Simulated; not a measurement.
## The self-interstitial Al_i (6-fold void) in AlN (P6_3mc) at charge +3

How does the lattice of AlN (P6_3mc) respond to Al_i (6-fold void) at charge +3, and which states lie at the filling edge? The model is a cell of 72 host atoms with 1 Al put in.

Calculated with an electronic-structure code; plane-wave PAW DFT, r2SCAN; relaxation and single points of a defect supercell at fixed charge in a uniform background.

## (1) Set-up

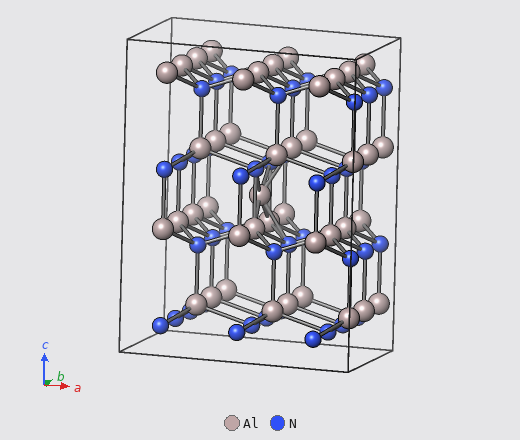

The cell as given, slightly off an axis (aluminium light grey, nitrogen blue). Some periodic images of atoms are drawn too.

The cell holds 73 atoms: 37 Al and 36 N. Its edges and angles: a = 9.320 Å, b = 9.320 Å, c = 9.957 Å, α = 90.0°, β = 90.0°, γ = 120.0°. It derives from AlN (space group P6_3mc). Nearest the centre at fractional (0.768, 0.717, 0.095): Al73 at 0.00 Å, N71 at 1.82 Å, Al65 at 1.82 Å, N60 at 1.82 Å, Al62 at 1.82 Å, N68 at 1.82 Å, Al70 at 1.82 Å, Al33 at 2.78 Å. The cell carries charge +3.

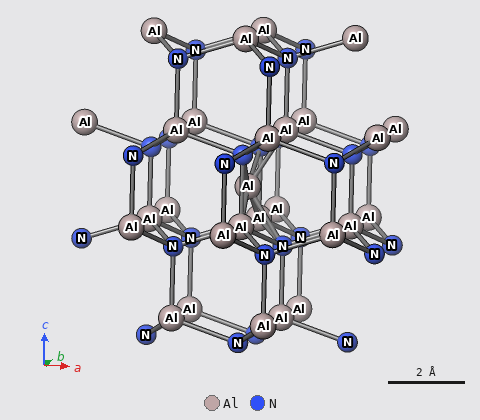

The atoms within 5 Å of the centre.

Coordinates:

```xyz
73
Lattice="9.3201 0.0000 0.0000 -4.6600 8.0714 0.0000 0.0000 0.0000 9.9571" Properties=species:S:1:pos:R:3 pbc="T T T"
Al    1.5533    0.8968    2.4853
Al    0.0000    1.7937    4.9746
N     1.5533    0.8968    4.3851
N     0.0000    1.7937    1.8958
Al    1.5533    0.8968    7.4639
Al    0.0000    1.7937    9.9532
N     1.5533    0.8968    9.3637
N     0.0000    1.7937    6.8744
Al    0.0000    3.5873    2.4853
Al   -1.5533    4.4841    4.9746
N     0.0000    3.5873    4.3851
N    -1.5533    4.4841    1.8958
Al    0.0000    3.5873    7.4639
Al   -1.5533    4.4841    9.9532
N     0.0000    3.5873    9.3637
N    -1.5533    4.4841    6.8744
Al   -1.5533    6.2778    2.4853
Al   -3.1067    7.1746    4.9746
N    -1.5533    6.2778    4.3851
N    -3.1067    7.1746    1.8958
Al   -1.5533    6.2778    7.4639
Al   -3.1067    7.1746    9.9532
N    -1.5533    6.2778    9.3637
N    -3.1067    7.1746    6.8744
Al    4.6600    0.8968    2.4853
Al    3.1067    1.7937    4.9746
N     4.6600    0.8968    4.3851
N     3.1067    1.7937    1.8958
Al    4.6600    0.8968    7.4639
Al    3.1067    1.7937    9.9532
N     4.6600    0.8968    9.3637
N     3.1067    1.7937    6.8744
Al    3.1067    3.5873    2.4853
Al    1.5533    4.4841    4.9746
N     3.1067    3.5873    4.3851
N     1.5533    4.4841    1.8958
Al    3.1067    3.5873    7.4639
Al    1.5533    4.4841    9.9532
N     3.1067    3.5873    9.3637
N     1.5533    4.4841    6.8744
Al    1.5533    6.2778    2.4853
Al    0.0000    7.1746    4.9746
N     1.5533    6.2778    4.3851
N     0.0000    7.1746    1.8958
Al    1.5533    6.2778    7.4639
Al    0.0000    7.1746    9.9532
N     1.5533    6.2778    9.3637
N     0.0000    7.1746    6.8744
Al    7.7667    0.8968    2.4853
Al    6.2134    1.7937    4.9746
N     7.7667    0.8968    4.3851
N     6.2134    1.7937    1.8958
Al    7.7667    0.8968    7.4639
Al    6.2134    1.7937    9.9532
N     7.7667    0.8968    9.3637
N     6.2134    1.7937    6.8744
Al    6.2134    3.5873    2.4853
Al    4.6600    4.4841    4.9746
N     6.2134    3.5873    4.3851
N     4.6600    4.4841    1.8958
Al    6.2134    3.5873    7.4639
Al    4.6600    4.4841    9.9532
N     6.2134    3.5873    9.3637
N     4.6600    4.4841    6.8744
Al    4.6600    6.2778    2.4853
Al    3.1067    7.1746    4.9746
N     4.6600    6.2778    4.3851
N     3.1067    7.1746    1.8958
Al    4.6600    6.2778    7.4639
Al    3.1067    7.1746    9.9532
N     4.6600    6.2778    9.3637
N     3.1067    7.1746    6.8744
Al    3.8171    5.7911    0.9459
```

Screening for the image-charge correction: ε∞ = (4.48, 4.48, 4.71), ε0 = (8.13, 8.13, 9.66), from a response run on this crystal (DFPT, PBEsol) at that run's own cell.

The cell's shortest repeat is 9.3 Å.

## (2) Geometry, r2SCAN

Random displacements of about 0.05 Å break the site symmetry at the start, so that the relaxation can reach a distorted minimum if there is one. Forces are taken at one point at (¼, ¼, ¼). The cell holds 3 electrons fewer than the neutral one, with a uniform background that keeps it neutral on the whole.

File qp3.relax/input.yaml:

```yaml
crystal:
  lattice:
    - [3.10669606, 3.0e-08, 0.0]
    - [-1.55334806, 2.6904777, 0.0]
    - [0.0, 0.0, 4.97856035]
  atoms:
    - { symbol: Al, position: [0.66666667, 0.33333333, 0.49920451] }
    - { symbol: Al, position: [0.33333333, 0.66666667, 0.99920451] }
    - { symbol: "N", position: [0.66666667, 0.33333333, 0.88079549] }
    - { symbol: "N", position: [0.33333333, 0.66666667, 0.38079549] }
  supercell: [3, 3, 2]
  defects:
    - { interstitial: { symbol: Al, position: [0.768304, 0.717485, 0.095] } }
total_charge: 3
basis:
  ecutwfc: 500
  xc_grid: 2
hamiltonian:
  xc: r2scan
kpoints:
  mp_grid: { grid: [1, 1, 1], shift: [0.25, 0.25, 0.25] }
scf:
  occupations: { method: fixed }
  max_iter: 60
output:
  forces: true
  charged_corrections: { epsilon: [4.48, 4.48, 4.71], static_epsilon: [8.13, 8.13, 9.66] }
relax:
  f_tol: 0.02
  max_steps: 80
  random_displacement: { amplitude: 0.05, seed: 9111 }
checkpoint:
  write: "../qp3.relax.run"
  compress: false
  write_wavefunctions: true
  write_every: 100000
```

Run with:

```console
$ dft run input.yaml --threads 4 --pin off --max-ram 7536MiB --backend cpu --events-out ev --progress --plain --runs-dir out
```

Numbers of over 12 decimals in the logs are rounded to 6 here.

Log:

```text
[... repeated set-up lines and file paths are left out, and long positions are rounded to six places ...]
Engine: dft, aarch64-unknown-linux-gnu
Pseudopotentials: kind: paw
Pseudopotential: Al, paw, valence charge 3, recommended cutoff 500 eV (meta_gga), Al.paw
Pseudopotential: N, paw, valence charge 5, recommended cutoff 500 eV (meta_gga), N.paw
Functional definition: r2SCAN
  parameter k0 = 0.174
  parameter k1 = 0.065
  parameter a1 = 4.9479
  exchange = r2scan_x(k0 = k0, k1 = k1, a1 = a1)
  correlation = r2scan_c
Crystal: 73 atoms, lattice volume = 749.039 Å³
Basis set: ecut = 500 eV, 18913 PW (Γ), exchange–correlation on 144×144×150 points (8 copies of the dense FFT grid, shifted against one another)
Bands: 217, of which v1, the nominal top of the filled ones, is band 144 counted from 1 (143 counted from 0)
Symmetry: 1 space group operations
k-points: 1
Non-local potential: Al, projectors of the file, l = 0: 2, l = 1: 2, l = 2: 1
Non-local potential: N, projectors of the file, l = 0: 2, l = 1: 2, l = 2: 1
PAW form: soft (Blöchl's): semilocal exchange-correlation on the pseudo side does not see the compensation charge
PAW frozen core: Al, regenerated for the run's functional (the file was generated under x = pbe(κ = 0.804, μ = 0.219515), c = pbe(β = 0.066725))
PAW frozen core: N, regenerated for the run's functional (the file was generated under x = pbe(κ = 0.804, μ = 0.219515), c = pbe(β = 0.066725))
PAW one-centre angular grid: Al, 302 points (default); XC on 160 Gauss nodes
PAW one-centre angular grid: N, 302 points (default); XC on 160 Gauss nodes
Initial density: superposition of atomic densities (neutral atoms scaled as one to the charged cell's electrons: chi_scale 0, normalization atom), corrected by the library's trained network
Initial wavefunctions: pseudopotential atomic-orbital guess
Functional: x = r2scan, c = r2scan; τ floored in thin density (d = 2e-4 eV/Å³)
SCF iter   1: F=—  HF=-33974.307475 eV  |F-HF|=—  |Δ(HF+E_count)|=         —  Δρ=1.98e-2  dr2=6.46e0  dr2_τ=6.40e0  ethr=1.77e-3  ⟨swp⟩=5.0  Hψ=747  notcnv=0  defer=71
preconditioner: auto → Resta (q_TF=auto, 2.327 Å⁻¹)  ε∞=3.6  [insulator: Δε(μ)=3.248 eV  Ē_g=14.342 eV  n_scr=156 (ndim 8)  ℏωp=23.0 eV  f_vac=0.000  ε∞_Penn≈3.6]
SCF iter   2: F=—  HF=-33975.262645 eV  |F-HF|=—  |Δ(HF+E_count)|=   9.55e-1  Δρ=7.93e-3  dr2=7.43e-1  dr2_τ=6.34e-2  ethr=1.77e-3  ⟨swp⟩=3.0  Hψ=333  notcnv=0  defer=71
SCF iter   3: F=—  HF=-33975.148070 eV  |F-HF|=—  |Δ(HF+E_count)|=   1.15e-1  Δρ=3.30e-3  dr2=7.34e-2  dr2_τ=4.59e-3  ethr=2.58e-4  ⟨swp⟩=3.0  Hψ=337  notcnv=0  defer=71
SCF iter   4: F=—  HF=-33975.138943 eV  |F-HF|=—  |Δ(HF+E_count)|=   9.13e-3  Δρ=7.96e-4  dr2=3.74e-3  dr2_τ=5.79e-4  ethr=2.55e-5  ⟨swp⟩=3.0  Hψ=296  notcnv=0  defer=71
SCF iter   5: F=—  HF=-33975.138725 eV  |F-HF|=—  |Δ(HF+E_count)|=   2.18e-4  Δρ=2.43e-4  dr2=4.07e-4  dr2_τ=6.14e-5  ethr=1.30e-6  ⟨swp⟩=2.0  Hψ=356  notcnv=0  defer=71
SCF iter   6: F=—  HF=-33975.138759 eV  |F-HF|=—  |Δ(HF+E_count)|=   3.39e-5  Δρ=9.71e-5  dr2=6.69e-5  dr2_τ=1.13e-5  ethr=1.41e-7  ⟨swp⟩=2.0  Hψ=292  notcnv=0  defer=71
SCF iter   7: F=-33975.138761 eV  HF=-33975.138760 eV  |F-HF|=1.45e-7  |Δ(HF+E_count)|=   1.19e-6  Δρ=2.12e-5  dr2=2.69e-6  dr2_τ=3.32e-7  ethr=3.47e-9  ⟨swp⟩=3.0  Hψ=650  notcnv=0
SCF 1 converged in 7 iterations: F = -33975.138761 eV  dr2 = 2.69e-6
  greatest PAW one-centre occupation: 0.812 electrons in one spin orbital (limit 2), on the N atom at site 70 (counted from 0), in its partial waves of l = 0
relax step   1: F+E_penalty+E_count = -33975.13876054 eV  Δ(F+E_penalty+E_count) = +0.000e0 eV  max|allowed force component| = 1.521e1 eV/Å  Δτ_max = 0.0000 Å  (7 SCF iters, dr2 threshold 1.00e-5 eV, accepted)
[... the SCF cycles and remarks between the steps are left out from here to the last step ...]
relax step   2: F+E_penalty+E_count = -33985.43672854 eV  Δ(F+E_penalty+E_count) = -1.030e1 eV  max|allowed force component| = 6.496e0 eV/Å  Δτ_max = 0.1981 Å  (6 SCF iters, dr2 threshold 1.00e-4 eV, accepted)
relax step   3: F+E_penalty+E_count = -33989.42667342 eV  Δ(F+E_penalty+E_count) = -3.990e0 eV  max|allowed force component| = 2.755e0 eV/Å  Δτ_max = 0.1982 Å  (6 SCF iters, dr2 threshold 1.00e-4 eV, accepted)
relax step   4: F+E_penalty+E_count = -33990.21482171 eV  Δ(F+E_penalty+E_count) = -7.881e-1 eV  max|allowed force component| = 1.863e0 eV/Å  Δτ_max = 0.2000 Å  (5 SCF iters, dr2 threshold 1.00e-4 eV, accepted)
relax step   5: F+E_penalty+E_count = -33990.63464115 eV  Δ(F+E_penalty+E_count) = -4.198e-1 eV  max|allowed force component| = 5.741e-1 eV/Å  Δτ_max = 0.2000 Å  (5 SCF iters, dr2 threshold 1.00e-4 eV, accepted)
relax step   6: F+E_penalty+E_count = -33990.68648372 eV  Δ(F+E_penalty+E_count) = -5.184e-2 eV  max|allowed force component| = 3.137e-2 eV/Å  Δτ_max = 0.1037 Å  (5 SCF iters, dr2 threshold 3.13e-5 eV, accepted)
relax step   7: F+E_penalty+E_count = -33990.68648641 eV  Δ(F+E_penalty+E_count) = -2.691e-6 eV  max|allowed force component| = 3.158e-2 eV/Å  Δτ_max = 0.0000 Å  (4 SCF iters, accepted)
relax step   8: F+E_penalty+E_count = -33990.68594367 eV  Δ(F+E_penalty+E_count) = +5.427e-4 eV  max|allowed force component| = 4.259e-2 eV/Å  Δτ_max = 0.0078 Å  (6 SCF iters, rejected (line search))
SCF iter   1: F=—  HF=-33990.688102 eV  |F-HF|=—  |Δ(HF+E_count)|=         —  Δρ=3.58e-4  dr2=1.22e-3  dr2_τ=4.59e-3  ethr=3.83e-6  ⟨swp⟩=5.0  Hψ=422  notcnv=0  defer=71
SCF iter   2: F=—  HF=-33990.687682 eV  |F-HF|=—  |Δ(HF+E_count)|=   4.21e-4  Δρ=2.05e-4  dr2=3.86e-4  dr2_τ=4.81e-6  ethr=4.24e-7  ⟨swp⟩=2.0  Hψ=346  notcnv=0  defer=71
SCF iter   3: F=—  HF=-33990.687573 eV  |F-HF|=—  |Δ(HF+E_count)|=   1.09e-4  Δρ=4.17e-5  dr2=7.98e-6  dr2_τ=1.38e-6  ethr=1.34e-7  ⟨swp⟩=2.0  Hψ=279  notcnv=0  defer=67
SCF iter   4: F=—  HF=-33990.686998 eV  |F-HF|=—  |Δ(HF+E_count)|=   5.75e-4  Δρ=1.62e-5  dr2=1.45e-6  dr2_τ=2.40e-7  ethr=2.77e-9  ⟨swp⟩=2.0  Hψ=294  notcnv=0  defer=67
SCF iter   5: F=—  HF=-33990.686998 eV  |F-HF|=—  |Δ(HF+E_count)|=   3.92e-7  Δρ=4.71e-6  dr2=1.46e-7  dr2_τ=1.42e-8  ethr=5.03e-10  ⟨swp⟩=2.0  Hψ=291  notcnv=0  defer=67
SCF iter   6: F=-33990.686998 eV  HF=-33990.686998 eV  |F-HF|=4.79e-9  |Δ(HF+E_count)|=   1.10e-8  Δρ=1.51e-6  dr2=1.42e-8  dr2_τ=7.08e-10  ethr=3.47e-11  ⟨swp⟩=3.0  Hψ=509  notcnv=0
SCF 9 converged in 6 iterations: F = -33990.686998 eV  dr2 = 1.42e-8
relax step   9: F+E_penalty+E_count = -33990.68699797 eV  Δ(F+E_penalty+E_count) = -5.116e-4 eV  max|allowed force component| = 1.120e-2 eV/Å  Δτ_max = 0.0032 Å  (6 SCF iters, accepted)
NSCF: frozen V_eff on 1 k-points
the band table was solved once a step of the walk had ended and its energy, with any forces and stress, was formed, with the checks that follow a solve (1221 applications of the Hamiltonian). They found nothing against the state; [...]
iter 1 solved again at ethr=4.98e-12 eV; its pass at ethr=3.10e-3 eV (dr2=1.44e-8 eV) is discarded
SCF iter   1: F=—  HF=-33990.686998 eV  |F-HF|=—  |Δ(HF+E_count)|=         —  Δρ=1.51e-6  dr2=1.43e-8  dr2_τ=7.08e-10  ethr=4.98e-12  ⟨swp⟩=1.0  Hψ=604  notcnv=0
SCF iter   2: F=-33990.686998 eV  HF=-33990.686998 eV  |F-HF|=3.93e-10  |Δ(HF+E_count)|=   2.21e-9  Δρ=8.37e-7  dr2=4.13e-9  dr2_τ=1.75e-10  ethr=4.95e-12  ⟨swp⟩=2.0  Hψ=365  notcnv=0
SCF 10 converged in 2 iterations: F = -33990.686998 eV  dr2 = 4.13e-9
NSCF: frozen V_eff on 1 k-points
the band table was solved once a step of the walk had ended and its energy, with any forces and stress, was formed, with the checks that follow a solve (788 applications of the Hamiltonian). They found nothing against the state; [...]
SCF converged after 2 iterations
Free energy (F): -33990.686998 eV
Harris-Foulkes:  -33990.686998 eV  (|F-HF|=3.93e-10)
Internal energy: -33990.686998 eV  (E = F + TS)
E sigma→0 (E₀):  -33990.686998 eV
Fermi energy:    6.917951 eV
--- Per-component energies (eV) ---
  E_band       = 448.603816
  E_kinetic    = 5775.883700
  E_local      = -8050.595016  (includes V_loc(G=0)·N_el)
  E_nonlocal   = 1958.563778
  E_hartree    = 2836.484026
  E_xc         = -3574.104029
  E_vxc        = -4291.119835  (∫ρ·V_xc dr)
  E_paw        = -22159.238916  (= ΣΔE_a)
  E_vpaw       = -847.272080  (= ΣTr[D̂ρ^β])
  E_aug_tail   = 0.000656  (compensation charges beyond the density's cutoff)
  E_vtau       = 230.174653  (kinetic-family band-sum trace: ∫τ·v_τ [+ j·A + Jᵃ·Aᵃ] dr)
  E_ewald      = -10774.392873
  E_core_change = -3.288323  (= ΣΔE_core)
  E_smearing   = -0.000000  (= −TS)
  E_closure    = 0.000000  (closes the sum)
  E_deformation_potential = 52.724451  (in the stress; not in F)
  Σ components = -33990.686998   (vs F -33990.686998, Δ=0.00e0)
--- Forces (eV/Å), atoms counted from 1 ---
  atom   1  Al    -0.00199890    -0.00186386    -0.00032645
  atom   2  Al     0.00468472    -0.00507985     0.00070481
  [... 30 atoms left out ...]
  atom  33  Al     0.00393278    -0.00600375    -0.00468990
  [... 5 atoms left out ...]
  atom  39  N     -0.00216314     0.00130438     0.00333648
  [... 1 atom left out ...]
  atom  41  Al    -0.00389550     0.00576479    -0.00650428
  [... 18 atoms left out ...]
  atom  60  N     -0.00393573     0.00069164    -0.00003470
  [... 1 atom left out ...]
  atom  62  Al    -0.00454364    -0.00243025     0.00599747
  [... 2 atoms left out ...]
  atom  65  Al    -0.00547477    -0.00341711    -0.00027698
  [... 2 atoms left out ...]
  atom  68  N     -0.00063000    -0.00496862    -0.00302437
  [... 1 atom left out ...]
  atom  70  Al    -0.00189101     0.00158379     0.00216024
  atom  71  N     -0.00010909     0.00238200     0.00208536
  [... 1 atom left out ...]
  atom  73  Al     0.00123024     0.00275219     0.00373578
  max |Σ_I F_I| component: 2.11e-2 eV/Å
--- Charged-cell corrections in eV (Makov–Payne, q = +3.000 e, ε = [8.130, 8.130, 9.660]) ---
  F (periodic)     = -33990.686998  (uncorrected; the corrections below are reported, never added to it)
  E_corr1          = +2.368068  (monopole, q²α_M/2ε̄L, of the cell on which ε is isotropic)
  F Makov-Payne    = -33988.318930  (F + E_corr1; no measured alignment; for a localised charge, not one spread in a band: unchecked)
  no potential alignment in this run, which stands beside a crystal: run the host's input off dft write-host-input, and read the two finished runs by dft place-levels (neither reads a slab, a wire or a sheet, whose cell leaves a vacuum)
--- Band table (eV) ---
  k-point 0: bands = ["-9.1934", "-8.4735", "-8.2781", "-8.2304", [... 209 left out ...] "17.9952", "18.0425", "18.0915", "18.2028"]
--- Relaxed structure (9 steps of the walk, 8 accepted, 0 SCFs on fresh bases) ---
  F+E_penalty+E_count = -33990.68699797 eV   max|allowed force component| = 1.120e-2 eV/Å
  atoms:
    - { symbol: Al, position: [0.224335, 0.110978, 0.251999] }
    - { symbol: Al, position: [0.113252, 0.222035, 0.496609] }
    [... 30 atoms left out ...]
    - { symbol: Al, position: [0.549455, 0.429488, 0.262785] }
    [... 5 atoms left out ...]
    - { symbol: N, position: [0.561686, 0.454288, 0.946459] }
    [... 1 atom left out ...]
    - { symbol: Al, position: [0.549772, 0.785511, 0.262565] }
    [... 18 atoms left out ...]
    - { symbol: N, position: [0.773740, 0.561577, 0.183933] }
    [... 1 atom left out ...]
    - { symbol: Al, position: [0.791220, 0.544128, 0.976817] }
    [... 2 atoms left out ...]
    - { symbol: Al, position: [0.905876, 0.785863, 0.262763] }
    [... 2 atoms left out ...]
    - { symbol: N, position: [0.773608, 0.877126, 0.183935] }
    [... 1 atom left out ...]
    - { symbol: Al, position: [0.791131, 0.912864, 0.977355] }
    - { symbol: N, position: [0.881012, 0.773601, 0.946447] }
    [... 1 atom left out ...]
    - { symbol: Al, position: [0.668648, 0.666644, 0.099833] }
```

Run time: 1.8 min. Hardware: 4 threads of Arm Neoverse V1, shared host; peak memory 1.6 GiB.

The steps of the relaxation:

```
step  energy less that of the first step (eV)  largest force component (eV/Å)
   1                                   0.0000                         15.2139
   2                                 -10.2980                          6.4960
   3                                 -14.2879                          2.7548
   4                                 -15.0761                          1.8630
   5                                 -15.4959                          0.5741
   6                                 -15.5477                          0.0314
   7                                 -15.5477                          0.0316
   8                                 -15.5472                          0.0426
   9                                 -15.5482                          0.0112
```

Relaxation step 8 was tried and not accepted.

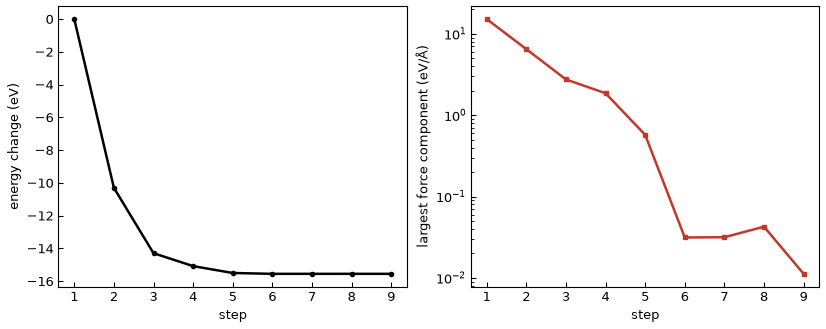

Energy and largest force along the relaxation.

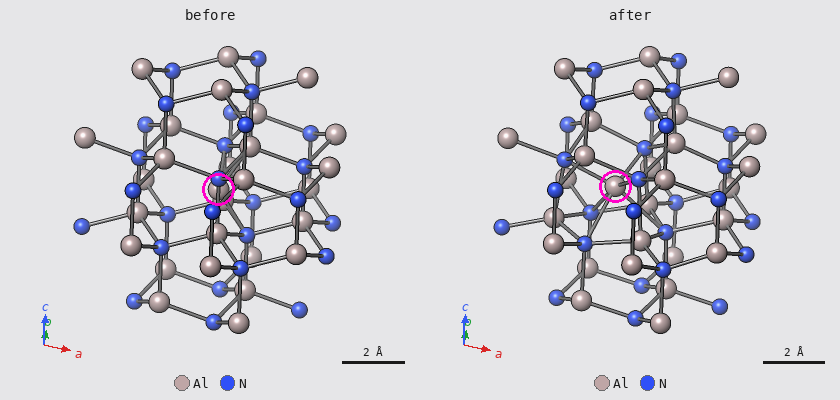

Before and after: the atoms that start within 5 Å of the centre. Al73, which moves most, is ringed if it is among them.

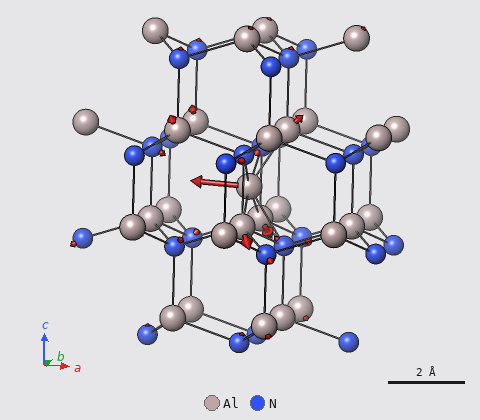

Displacements in the relaxation from the typed sites near the centre, exaggerated, the mean shift taken out; the longest in the cell stands for 0.81 Å.

The atoms that moved most (Å, from the sites as typed, ahead of the random displacement, the mean shift of all atoms taken out):

```
atom      dx      dy      dz  length
Al73  -0.696  -0.407   0.048   0.808
Al62   0.175  -0.089  -0.227   0.300
Al70   0.009   0.196  -0.222   0.296
Al38  -0.156  -0.089  -0.221   0.285
Al65   0.117   0.068   0.131   0.188
Al33   0.009  -0.118   0.131   0.176
Al41  -0.094   0.065   0.129   0.172
 N55   0.009   0.110  -0.063   0.127
```

The largest force component ends at 0.0112 eV/Å, within the tolerance of 0.02 eV/Å. The energy fell by 15.55 eV, counted from the randomly displaced start.

Neighbours of Al73 at the end:

```
atom  distance (Å)
 N60         1.892
 N36         1.894
 N68         1.894
 N39         2.296
 N71         2.296
 N47         2.310
Al62         2.327
Al38         2.332
Al70         2.332
```

[end of part 1 of 2]

[Logs are printed without paths, hosts, clocks, repeated set-up lines and the standing remarks that a program may print on its own settings, such as how far it seeks lower states.]

[Hosts, paths, dates, database ids (printed as entryN), source tags and the programs' standing remarks are cut or masked in the printed files.]

[A defect's name tells the site on which it was built; relaxed atoms can leave that site.]

[For some hosts the program warned that the k-mesh of the response run may be too coarse for force constants and the static dielectric constant; such warnings are not shown here.]
